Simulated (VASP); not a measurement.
# The band structure of Sb₂Se₃

Antimonselite (Sb₂Se₃) in the orthorhombic space group Pnma, a = 11.552 Å, b = 3.958 Å and c = 11.195 Å. These bands were calculated in VASP with the TB-mBJ functional (2 × 6 × 2 k-points). Dots are the computed points. Zero is the top of the valence band.

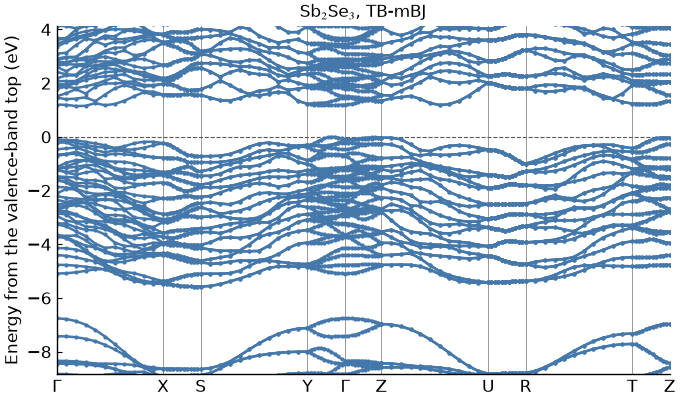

**Where on the path is the highest filled state?** Between Γ and Y (about 36 % of the way from Γ).

**Where is the bottom of the conduction band?** Between Γ and X (about 18 % of the way from Γ).

**Is the gap on this path direct, and how large is it?** Indirect, 1.15 eV; the smallest vertical gap is 1.17 eV.

No spin–orbit coupling is included, which for Sb changes the bands noticeably.

The run (VASP, SCF and bands, TB-mBJ, Sb2Se3, 20 atoms, k-mesh 2×6×2, cutoff 400 eV) took 4.7 min on 8 MPI ranks of Intel Xeon 6975P-C (Granite Rapids), shared host.
